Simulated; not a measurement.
## The antisite Al_N in AlN (F-43m) at charge −1

Aim: the structure, spin and electronic states of Al_N in AlN (F-43m) with charge −1. The model is a cell of 54 host atoms with 1 N taken out and 1 Al put in.

Method: plane-wave PAW DFT, r2SCAN; relaxation and single points of a defect supercell at fixed charge in a uniform background.

### 1. Set-up

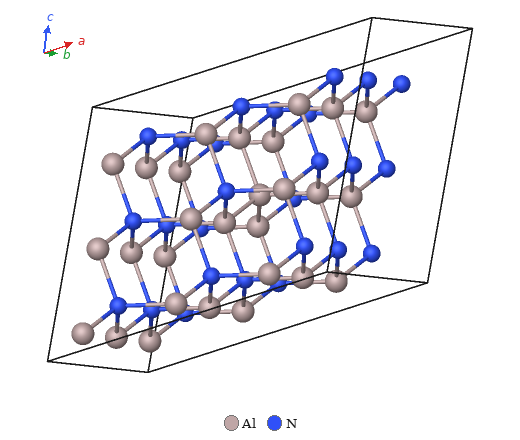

The cell as given, slightly off an axis (aluminium light grey, nitrogen blue).

The cell holds 54 atoms: 28 Al and 26 N. Its edges and angles: a = 9.269 Å, b = 9.269 Å, c = 9.269 Å, α = 60.0°, β = 60.0°, γ = 60.0°. It derives from AlN (space group F-43m). Nearest the centre at fractional (0.417, 0.417, 0.417): Al28 at 0.00 Å, Al29 at 1.89 Å, Al45 at 1.89 Å, Al33 at 1.89 Å, Al27 at 1.89 Å, N30 at 3.09 Å, N24 at 3.09 Å, N12 at 3.09 Å. The cell carries charge −1.

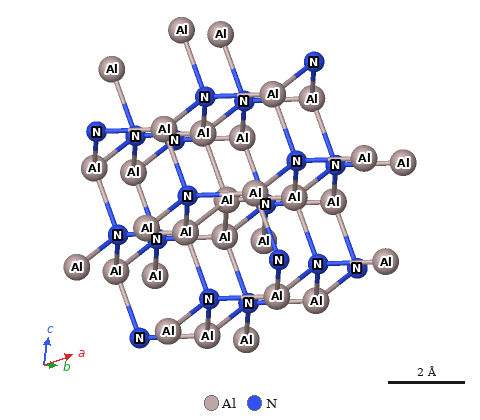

The atoms within 5 Å of the centre.

As a file:

```xyz
54
Lattice="0.0000 6.5542 6.5542 6.5542 0.0000 6.5542 6.5542 6.5542 0.0000" Properties=species:S:1:pos:R:3 pbc="T T T"
Al    0.0000    0.0000    0.0000
N     1.0924    1.0924    1.0924
Al    2.1847    2.1847    0.0000
N     3.2771    3.2771    1.0924
Al    4.3695    4.3695    0.0000
N     5.4618    5.4618    1.0924
Al    2.1847    0.0000    2.1847
N     3.2771    1.0924    3.2771
Al    4.3695    2.1847    2.1847
N     5.4618    3.2771    3.2771
Al    6.5542    4.3695    2.1847
N     7.6466    5.4618    3.2771
Al    4.3695    0.0000    4.3695
N     5.4618    1.0924    5.4618
Al    6.5542    2.1847    4.3695
N     7.6466    3.2771    5.4618
Al    8.7389    4.3695    4.3695
N     9.8313    5.4618    5.4618
Al    0.0000    2.1847    2.1847
N     1.0924    3.2771    3.2771
Al    2.1847    4.3695    2.1847
N     3.2771    5.4618    3.2771
Al    4.3695    6.5542    2.1847
N     5.4618    7.6466    3.2771
Al    2.1847    2.1847    4.3695
N     3.2771    3.2771    5.4618
Al    4.3695    4.3695    4.3695
Al    5.4618    5.4618    5.4618
Al    6.5542    6.5542    4.3695
N     7.6466    7.6466    5.4618
Al    4.3695    2.1847    6.5542
N     5.4618    3.2771    7.6466
Al    6.5542    4.3695    6.5542
N     7.6466    5.4618    7.6466
Al    8.7389    6.5542    6.5542
N     9.8313    7.6466    7.6466
Al    0.0000    4.3695    4.3695
N     1.0924    5.4618    5.4618
Al    2.1847    6.5542    4.3695
N     3.2771    7.6466    5.4618
Al    4.3695    8.7389    4.3695
N     5.4618    9.8313    5.4618
Al    2.1847    4.3695    6.5542
N     3.2771    5.4618    7.6466
Al    4.3695    6.5542    6.5542
N     5.4618    7.6466    7.6466
Al    6.5542    8.7389    6.5542
N     7.6466    9.8313    7.6466
Al    4.3695    4.3695    8.7389
N     5.4618    5.4618    9.8313
Al    6.5542    6.5542    8.7389
N     7.6466    7.6466    9.8313
Al    8.7389    8.7389    8.7389
N     9.8313    9.8313    9.8313
```

The host's dielectric constants go in as inputs: 4.64 for the electrons alone, 8.51 with the ions, computed on the host (DFPT, PBEsol, on the r2SCAN cell), and a cell off the functional's own equilibrium shifts the ionic part.

The cell's shortest repeat is 9.3 Å.

The total moment is held at 1 μB.

### 2. Relaxing the atoms, r2SCAN

Each atom starts 0.05 Å or so off its site in a random direction: a symmetric start keeps its symmetry, and would miss off-centre moves and Jahn–Teller distortions. Forces are taken at one point at (¼, ¼, ¼). The cell holds 1 electron more than the neutral one, with a uniform background that keeps it neutral on the whole. The electron count is odd, so at least one spin is unpaired; this run locks the moment at 1 μB.

Input file qm1_M1.relax/input.yaml:

```yaml
crystal:
  lattice:
    - [0.0, 2.18472995, 2.18472995]
    - [2.18472995, 0.0, 2.18472995]
    - [2.18472995, 2.18472995, 0.0]
  atoms:
    - { symbol: Al, position: [0.0, 0.0, 0.0] }
    - { symbol: "N", position: [0.25, 0.25, 0.25] }
  supercell: [3, 3, 3]
  defects: [{ substitution: { at: 27, symbol: Al } }]
total_charge: -1
basis:
  ecutwfc: 500
  xc_grid: 2
hamiltonian:
  xc: r2scan
  pseudopotentials: { kind: paw, paw: { folder: soft_1 } }
kpoints:
  mp_grid: { grid: [1, 1, 1], shift: [0.25, 0.25, 0.25] }
magnetization:
  spin_polarized: true
  initial_magnetization: 1
  spin_locking: { lock_magnetization: hard }
scf:
  occupations: { method: fixed }
  max_iter: 80
output:
  forces: true
  charged_corrections: { epsilon: 4.64, static_epsilon: 8.51 }
relax:
  f_tol: 0.02
  max_steps: 80
  random_displacement: { amplitude: 0.05, seed: 9922 }
checkpoint:
  write: "../qm1_M1.relax.run"
  compress: false
  write_wavefunctions: true
  write_every: 100000
```

Launch:

```console
dft run input.yaml --threads 4 --pin off --max-ram 7536MiB --backend cpu --events-out ev --progress --plain --runs-dir out
```

Numbers of over 12 decimals in the logs are rounded to 6 here.

Output:

```text
[... repeated set-up lines and file paths are left out, and long positions are rounded to six places ...]
Warning: This run holds its total moment fixed (magnetization.spin_locking.lock_magnetization: hard) and mixes its density by anderson or broyden (scf.mixing.algorithm, typed or taken by auto). [...]
Engine: dft, x86_64-unknown-linux-gnu
Pseudopotentials: kind: paw
Pseudopotential: Al, paw, valence charge 3, recommended cutoff 500 eV (meta_gga), soft_1/Al.paw
Pseudopotential: N, paw, valence charge 5, recommended cutoff 500 eV (meta_gga), soft_1/N.paw
Functional definition: r2SCAN
  parameter k0 = 0.174
  parameter k1 = 0.065
  parameter a1 = 4.9479
  exchange = r2scan_x(k0 = k0, k1 = k1, a1 = a1)
  correlation = r2scan_c
Crystal: 54 atoms, lattice volume = 563.102 Å³
Basis set: ecut = 500 eV, 14331 PW (Γ), exchange–correlation on 144×144×144 points (8 copies of the dense FFT grid, shifted against one another)
Bands: 162, of which v1, the nominal top of the filled ones, is band 108 counted from 1 (107 counted from 0)
Symmetry: 1 space group operations
k-points: 1
Non-local potential: Al, projectors of the file, l = 0: 2, l = 1: 2, l = 2: 1
Non-local potential: N, projectors of the file, l = 0: 2, l = 1: 2, l = 2: 1
PAW form: soft (Blöchl's): semilocal exchange-correlation on the pseudo side does not see the compensation charge
PAW frozen core: Al, regenerated for the run's functional (the file was generated under x = pbe(κ = 0.804, μ = 0.219515), c = pbe(β = 0.066725))
PAW frozen core: N, regenerated for the run's functional (the file was generated under x = pbe(κ = 0.804, μ = 0.219515), c = pbe(β = 0.066725))
PAW one-centre angular grid: Al, 302 points (default); XC on 160 Gauss nodes
PAW one-centre angular grid: N, 302 points (default); XC on 160 Gauss nodes
Initial density: superposition of atomic densities (chi_scale 0.1, normalization cell, long waves kept (reshape's long-wave potential 0.30 eV rms))
Starting moments: Σ|m| = 1 μB on 54 of 54 sites
Initial wavefunctions: pseudopotential atomic-orbital guess
Functional: x = r2scan, c = r2scan; τ floored in thin density (d = 2e-4 eV/Å³)
SCF iter   1: F=—  HF=-25216.635729 eV  |F-HF|=—  |Δ(HF+E_count)|=         —  Δρ=6.37e-2 (↑6.37e-2 ↓6.30e-2)  dr2=1.19e2  dr2_τ=3.34e0  dr2_m=9.55e-2  M=1.000 μB ∫|m|=1.012 μB  β_m=1.20  ethr=3.10e-3  ⟨swp⟩=5.0  Hψ=1082  notcnv=0  defer=102
preconditioner: auto → Resta (q_TF=auto, 2.324 Å⁻¹)  ε∞=3.4  [insulator: Δε(μ)=0.055 eV  Ē_g=14.837 eV  n_scr=112 (ndim 8)  ℏωp=22.9 eV  f_vac=0.000  ε∞_Penn≈3.4]
spin=Collinear: Resta preconditioning applied to the charge; magnetization (m = ρ↑ − ρ↓) channel mixes plain (no charge-response kernel on spin).
SCF iter   2: F=—  HF=-25194.767151 eV  |F-HF|=—  |Δ(HF+E_count)|=    2.19e1  Δρ=3.44e-2 (↑3.44e-2 ↓3.44e-2)  dr2=3.68e1  dr2_τ=2.36e-1  dr2_m=5.72e-3  M=1.000 μB ∫|m|=1.211 μB  β_m=1.20  ethr=3.10e-3  ⟨swp⟩=3.0  Hψ=570  notcnv=0  defer=104  κ⁻¹=1.0e0(r=1)
SCF iter   3: F=—  HF=-25190.034354 eV  |F-HF|=—  |Δ(HF+E_count)|=    4.73e0  Δρ=1.73e-2 (↑1.73e-2 ↓1.73e-2)  dr2=5.16e0  dr2_τ=4.38e-2  dr2_m=2.12e-3  M=1.000 μB ∫|m|=1.359 μB  β_m=1.20  ethr=3.10e-3  ⟨swp⟩=3.0  Hψ=455  notcnv=0  defer=104  κ⁻¹=6.8e-2(r=2)
SCF iter   4: F=—  HF=-25190.301952 eV  |F-HF|=—  |Δ(HF+E_count)|=   2.68e-1  Δρ=1.10e-2 (↑1.09e-2 ↓1.10e-2)  dr2=1.50e0  dr2_τ=1.98e-2  dr2_m=6.07e-4  M=1.000 μB ∫|m|=1.310 μB  β_m=1.20  ethr=2.40e-3  ⟨swp⟩=2.0  Hψ=350  notcnv=0  defer=104  κ⁻¹=9.9e-3(r=3)
SCF iter   5: F=—  HF=-25190.392399 eV  |F-HF|=—  |Δ(HF+E_count)|=   9.04e-2  Δρ=2.23e-3 (↑2.18e-3 ↓2.23e-3)  dr2=9.66e-2  dr2_τ=9.90e-4  dr2_m=4.32e-4  M=1.000 μB ∫|m|=1.252 μB  β_m=1.20  ethr=6.99e-4  ⟨swp⟩=3.0  Hψ=397  notcnv=0  defer=104  κ⁻¹=2.6e-4(r=4)
SCF iter   6: F=—  HF=-25190.401119 eV  |F-HF|=—  |Δ(HF+E_count)|=   8.72e-3  Δρ=7.86e-4 (↑7.86e-4 ↓7.52e-4)  dr2=1.03e-2  dr2_τ=1.27e-4  dr2_m=4.38e-4  M=1.000 μB ∫|m|=1.260 μB  β_m=1.20  ethr=4.49e-5  ⟨swp⟩=2.0  Hψ=507  notcnv=0  defer=105  κ⁻¹=1.0e-4(r=5)
SCF iter   7: F=—  HF=-25190.404504 eV  |F-HF|=—  |Δ(HF+E_count)|=   3.38e-3  Δρ=3.91e-4 (↑3.67e-4 ↓3.91e-4)  dr2=2.13e-3  dr2_τ=2.01e-5  dr2_m=2.65e-5  M=1.000 μB ∫|m|=1.252 μB  β_m=1.20  ethr=4.79e-6  ⟨swp⟩=3.0  Hψ=395  notcnv=0  defer=105  κ⁻¹=1.5e-5(r=6)
SCF iter   8: F=—  HF=-25190.404900 eV  |F-HF|=—  |Δ(HF+E_count)|=   3.97e-4  Δρ=2.28e-4 (↑2.12e-4 ↓2.28e-4)  dr2=8.71e-4  dr2_τ=8.01e-6  dr2_m=5.65e-6  M=1.000 μB ∫|m|=1.246 μB  β_m=1.20  ethr=9.89e-7  ⟨swp⟩=2.0  Hψ=392  notcnv=0  defer=105  κ⁻¹=4.8e-6(r=7)
SCF iter   9: F=—  HF=-25190.405113 eV  |F-HF|=—  |Δ(HF+E_count)|=   2.12e-4  Δρ=8.27e-5 (↑7.62e-5 ↓8.27e-5)  dr2=1.55e-4  dr2_τ=7.06e-7  dr2_m=3.80e-6  M=1.000 μB ∫|m|=1.244 μB  β_m=1.20  ethr=4.05e-7  ⟨swp⟩=2.0  Hψ=440  notcnv=0  defer=105  κ⁻¹=8.8e-7(r=8)
SCF iter  10: F=—  HF=-25190.405134 eV  |F-HF|=—  |Δ(HF+E_count)|=   2.07e-5  Δρ=6.02e-5 (↑4.10e-5 ↓6.02e-5)  dr2=7.02e-5  dr2_τ=1.64e-7  dr2_m=1.62e-6  M=1.000 μB ∫|m|=1.246 μB  β_m=1.20  ethr=7.19e-8  ⟨swp⟩=2.0  Hψ=388  notcnv=0  defer=105  κ⁻¹=5.5e-7(r=8)
SCF iter  11: F=—  HF=-25190.405142 eV  |F-HF|=—  |Δ(HF+E_count)|=   8.89e-6  Δρ=4.83e-5 (↑3.01e-5 ↓4.83e-5)  dr2=4.32e-5  dr2_τ=7.48e-8  dr2_m=7.72e-7  M=1.000 μB ∫|m|=1.245 μB  β_m=1.20  ethr=3.27e-8  ⟨swp⟩=2.5  Hψ=468  notcnv=0  defer=105  κ⁻¹=1.1e-6(r=8)
SCF iter  12: F=—  HF=-25190.405148 eV  |F-HF|=—  |Δ(HF+E_count)|=   5.56e-6  Δρ=3.43e-5 (↑2.43e-5 ↓3.43e-5)  dr2=2.20e-5  dr2_τ=5.62e-8  dr2_m=3.73e-7  M=1.000 μB ∫|m|=1.244 μB  β_m=1.20  ethr=2.01e-8  ⟨swp⟩=3.0  Hψ=471  notcnv=0  defer=105  κ⁻¹=9.9e-7(r=8)
SCF iter  13: F=—  HF=-25190.405147 eV  |F-HF|=—  |Δ(HF+E_count)|=   4.79e-7  Δρ=1.43e-5 (↑1.28e-5 ↓1.43e-5)  dr2=3.41e-6  dr2_τ=3.31e-8  dr2_m=1.23e-7  M=1.000 μB ∫|m|=1.244 μB  β_m=1.20  ethr=4.65e-9  ⟨swp⟩=1.5  Hψ=1069  notcnv=0  κ⁻¹=1.1e-5(r=8)
SCF iter  14: F=—  HF=-25190.405147 eV  |F-HF|=—  |Δ(HF+E_count)|=   1.48e-7  Δρ=9.42e-6 (↑7.32e-6 ↓9.42e-6)  dr2=1.37e-6  dr2_τ=1.21e-8  dr2_m=5.43e-8  M=1.000 μB ∫|m|=1.244 μB  β_m=1.20  ethr=1.58e-9  ⟨swp⟩=3.5  Hψ=712  notcnv=0  κ⁻¹=7.0e-5(r=8)
SCF iter  15: F=-25190.405148 eV  HF=-25190.405148 eV  |F-HF|=1.79e-9  |Δ(HF+E_count)|=   8.93e-7  Δρ=4.53e-6 (↑3.87e-6 ↓4.53e-6)  dr2=2.91e-7  dr2_τ=3.06e-9  dr2_m=1.37e-8  M=1.000 μB ∫|m|=1.244 μB  ethr=6.38e-10  ⟨swp⟩=4.0  Hψ=714  notcnv=0
SCF 1 converged in 15 iterations: F = -25190.405148 eV  dr2 = 2.91e-7
  greatest PAW one-centre occupation: 0.803 electrons in one spin orbital (limit 2), on the N atom at site 31 (counted from 0), in its partial waves of l = 0
[...]
SCF iter   2: F=—  HF=-25197.529002 eV  |F-HF|=—  |Δ(HF+E_count)|=   8.79e-6  Δρ=6.64e-5 (↑5.07e-5 ↓6.64e-5)  dr2=8.49e-5  dr2_τ=2.05e-7  dr2_m=1.04e-6  M=1.000 μB ∫|m|=1.294 μB  β_m=1.20  ethr=6.08e-8  ⟨swp⟩=2.0  Hψ=502  notcnv=0  defer=100  κ⁻¹=1.0e0(r=1)
SCF iter   3: F=—  HF=-25197.528774 eV  |F-HF|=—  |Δ(HF+E_count)|=   2.27e-4  Δρ=3.67e-5 (↑3.18e-5 ↓3.67e-5)  dr2=3.01e-5  dr2_τ=6.77e-8  dr2_m=9.91e-8  M=1.000 μB ∫|m|=1.294 μB  β_m=1.20  ethr=3.95e-8  ⟨swp⟩=2.0  Hψ=387  notcnv=0  defer=100  κ⁻¹=2.5e-1(r=2)
SCF iter   4: F=—  HF=-25197.528772 eV  |F-HF|=—  |Δ(HF+E_count)|=   2.61e-6  Δρ=1.66e-5 (↑1.66e-5 ↓1.32e-5)  dr2=5.29e-6  dr2_τ=1.86e-8  dr2_m=9.68e-8  M=1.000 μB ∫|m|=1.294 μB  β_m=1.20  ethr=1.40e-8  ⟨swp⟩=2.0  Hψ=387  notcnv=0  defer=100  κ⁻¹=2.4e-2(r=3)
SCF iter   5: F=—  HF=-25197.528772 eV  |F-HF|=—  |Δ(HF+E_count)|=   5.67e-7  Δρ=5.03e-6 (↑4.82e-6 ↓5.03e-6)  dr2=5.76e-7  dr2_τ=2.72e-9  dr2_m=1.55e-8  M=1.000 μB ∫|m|=1.294 μB  β_m=1.20  ethr=2.46e-9  ⟨swp⟩=2.0  Hψ=410  notcnv=0  defer=100  κ⁻¹=1.5e-3(r=4)
SCF iter   6: F=—  HF=-25197.528772 eV  |F-HF|=—  |Δ(HF+E_count)|=   1.17e-7  Δρ=3.27e-6 (↑2.74e-6 ↓3.27e-6)  dr2=1.93e-7  dr2_τ=8.84e-10  dr2_m=4.63e-9  M=1.000 μB ∫|m|=1.294 μB  β_m=1.20  ethr=2.68e-10  ⟨swp⟩=2.0  Hψ=387  notcnv=0  defer=100  κ⁻¹=7.9e-4(r=5)
SCF iter   7: F=—  HF=-25197.528772 eV  |F-HF|=—  |Δ(HF+E_count)|=   3.77e-8  Δρ=1.61e-6 (↑1.42e-6 ↓1.61e-6)  dr2=4.54e-8  dr2_τ=2.53e-10  dr2_m=6.98e-10  M=1.000 μB ∫|m|=1.294 μB  β_m=1.20  ethr=4.65e-11  ⟨swp⟩=4.0  Hψ=715  notcnv=0  κ⁻¹=2.6e-4(r=6)
SCF iter   8: F=-25197.528772 eV  HF=-25197.528772 eV  |F-HF|=1.03e-9  |Δ(HF+E_count)|=   1.62e-8  Δρ=5.19e-7 (↑5.16e-7 ↓5.19e-7)  dr2=5.77e-9  dr2_τ=3.15e-11  dr2_m=9.57e-11  M=1.000 μB ∫|m|=1.294 μB  ethr=2.11e-11  ⟨swp⟩=3.5  Hψ=711  notcnv=0
SCF 10 converged in 8 iterations: F = -25197.528772 eV  dr2 = 5.77e-9
relax step  10: F+E_penalty+E_count = -25197.52877247 eV  Δ(F+E_penalty+E_count) = -5.818e-5 eV  max|allowed force component| = 6.680e-3 eV/Å  Δτ_max = 0.0031 Å  (8 SCF iters, accepted)
NSCF: frozen V_eff on 1 k-points
the band table was solved once a step of the walk had ended and its energy, with any forces and stress, was formed, with the checks that follow a solve (1901 applications of the Hamiltonian). They found nothing against the state; [...]
iter 1 solved again at ethr=2.69e-12 eV; its pass at ethr=3.10e-3 eV (dr2=5.79e-9 eV) is discarded
SCF iter   1: F=—  HF=-25197.528772 eV  |F-HF|=—  |Δ(HF+E_count)|=         —  Δρ=5.19e-7 (↑5.16e-7 ↓5.19e-7)  dr2=5.77e-9  dr2_τ=3.14e-11  dr2_m=9.58e-11  M=1.000 μB ∫|m|=1.294 μB  β_m=1.20  ethr=2.69e-12  ⟨swp⟩=1.0  Hψ=906  notcnv=0
SCF iter   2: F=-25197.528772 eV  HF=-25197.528772 eV  |F-HF|=9.24e-10  |Δ(HF+E_count)|=   1.10e-9  Δρ=3.76e-7 (↑3.76e-7 ↓3.72e-7)  dr2=3.01e-9  dr2_τ=1.23e-11  dr2_m=7.80e-12  M=1.000 μB ∫|m|=1.294 μB  ethr=2.68e-12  ⟨swp⟩=2.0  Hψ=536  notcnv=0
SCF 11 converged in 2 iterations: F = -25197.528772 eV  dr2 = 3.01e-9
NSCF: frozen V_eff on 1 k-points
the band table was solved once a step of the walk had ended and its energy, with any forces and stress, was formed, with the checks that follow a solve (1242 applications of the Hamiltonian). They found nothing against the state; [...]
SCF converged after 2 iterations
Stability not checked: this state was not tested for a lower state beside it, because the mixer in use, unlike msr1, does not test its closes by its own steps (another_mixer; see scf.mixing.algorithm and scf.lower_state_search)
Magnetization: 1.0000 μB (108.0000 up, 107.0000 down)
Absolute magnetization: 1.3051 μB (∫|ρ↑−ρ↓|, with the PAW one-centre terms)
Spin contamination: 0.0205 ħ² per cell (⟨S²⟩ above its minimum at these occupations)
Per-site moments (μB) at R_I (Å): [(-1.1304627242555852e-5, 0.779226), (-0.00100019, 0.778222), (0.00138331, 0.753700), [... 51 left out ...]
Free energy (F): -25197.528772 eV
Harris-Foulkes:  -25197.528772 eV  (|F-HF|=9.24e-10)
Internal energy: -25197.528772 eV  (E = F + TS)
E sigma→0 (E₀):  -25197.528772 eV
Fermi energy:    10.348470 (↑ 10.215470, ↓ 10.348470) eV
--- Per-component energies (eV) ---
  E_band       = 358.023078
  E_kinetic    = 4202.219340
  E_local      = -5627.527036  (includes V_loc(G=0)·N_el)
  E_nonlocal   = 1165.667036
  E_hartree    = 2128.844257
  E_xc         = -2592.275040
  E_vxc        = -3152.210378  (∫ρ·V_xc dr)
  E_paw        = -16687.294597  (= ΣΔE_a)
  E_vpaw       = -654.549395  (= ΣTr[D̂ρ^β])
  E_aug_tail   = -0.000064  (compensation charges beyond the density's cutoff)
  E_vtau       = 166.735062  (kinetic-family band-sum trace: ∫τ·v_τ [+ j·A + Jᵃ·Aᵃ] dr)
  E_ewald      = -7784.710958
  E_core_change = -2.451712  (= ΣΔE_core)
  E_smearing   = -0.000000  (= −TS)
  E_closure    = 0.000000  (closes the sum)
  E_deformation_potential = -17.445634  (in the stress; not in F)
  Σ components = -25197.528772   (vs F -25197.528772, Δ=0.00e0)
--- Forces (eV/Å), atoms counted from 1 ---
  atom   1  Al    -0.00036927    -0.00007988    -0.00016157
  atom   2  N     -0.00003837    -0.00049879     0.00079582
  [... 9 atoms left out ...]
  atom  12  N      0.00561719    -0.00359787    -0.00311103
  [... 3 atoms left out ...]
  atom  16  N     -0.00083579     0.00057694    -0.00060159
  [... 10 atoms left out ...]
  atom  27  Al    -0.00145870    -0.00242378     0.00667074
  atom  28  Al     0.00281474     0.00227108    -0.00612204
  atom  29  Al    -0.00276835     0.00334966     0.00359276
  atom  30  N      0.00275610     0.00127208     0.00026768
  [... 2 atoms left out ...]
  atom  33  Al    -0.00495596    -0.00428927     0.00713647
  atom  34  N     -0.00030071    -0.00041631    -0.00089417
  [... 10 atoms left out ...]
  atom  45  Al     0.00337190     0.00020825     0.00366409
  atom  46  N     -0.00076276    -0.00115344     0.00065909
  [... 8 atoms left out ...]
  max |Σ_I F_I| component: 2.44e-2 eV/Å
--- Charged-cell corrections in eV (Makov–Payne, q = -1.000 e, ε = 8.510) ---
  F (periodic)     = -25197.528772  (uncorrected; the corrections below are reported, never added to it)
  E_corr1          = +0.295917  (monopole, q²α_M/2εL)
  F Makov-Payne    = -25197.232856  (F + E_corr1; no measured alignment; for a localised charge, not one spread in a band: unchecked)
  no potential alignment in this run, which stands beside a crystal: run the host's input off dft write-host-input, and read the two finished runs by dft place-levels (neither reads a slab, a wire or a sheet, whose cell leaves a vacuum)
--- Band table (eV) ---
  k-point 0 ↑: bands = ["-8.9429", "-8.2067", "-7.8457", "-7.8236", [... 154 left out ...] "18.4476", "18.5737", "18.6382", "18.6545"]
  k-point 0 ↓: bands = ["-8.9309", "-8.1924", "-7.8310", "-7.7980", [... 154 left out ...] "18.5008", "18.5860", "18.6675", "18.6866"]
--- Relaxed structure (10 steps of the walk, 9 accepted, 0 SCFs on fresh bases) ---
  F+E_penalty+E_count = -25197.52877247 eV   max|allowed force component| = 6.680e-3 eV/Å
  atoms:
    - { symbol: Al, position: [-0.001524, 0.001624, -0.000545] }
    - { symbol: N, position: [0.083028, 0.084150, 0.083710] }
    [... 9 atoms left out ...]
    - { symbol: N, position: [0.068335, 0.420154, 0.761414] }
    [... 3 atoms left out ...]
    - { symbol: N, position: [0.076716, 0.757349, 0.415802] }
    [... 10 atoms left out ...]
    - { symbol: Al, position: [0.318920, 0.315725, 0.320282] }
    - { symbol: Al, position: [0.418753, 0.406849, 0.417662] }
    - { symbol: Al, position: [0.312083, 0.327955, 0.706627] }
    - { symbol: N, position: [0.416217, 0.417536, 0.759902] }
    [... 2 atoms left out ...]
    - { symbol: Al, position: [0.324386, 0.700389, 0.326332] }
    - { symbol: N, position: [0.417687, 0.758869, 0.418719] }
    [... 10 atoms left out ...]
    - { symbol: Al, position: [0.707237, 0.326970, 0.312802] }
    - { symbol: N, position: [0.759460, 0.417405, 0.417133] }
    [... 8 atoms left out ...]
```

The job ended after 12 min (4 threads of AMD EPYC 7571, shared host; peak memory 1.9 GiB).

[end of part 1 of 2]

[Logs are printed without paths, hosts, clocks, repeated set-up lines and the standing remarks that a program may print on its own settings, such as how far it seeks lower states.]

[Hosts, paths, dates, database ids (printed as entryN), source tags and the programs' standing remarks are cut or masked in the printed files.]

[A defect's name tells the site on which it was built; relaxed atoms can leave that site.]

[For some hosts the program warned that the k-mesh of the response run may be too coarse for force constants and the static dielectric constant; such warnings are not shown here.]
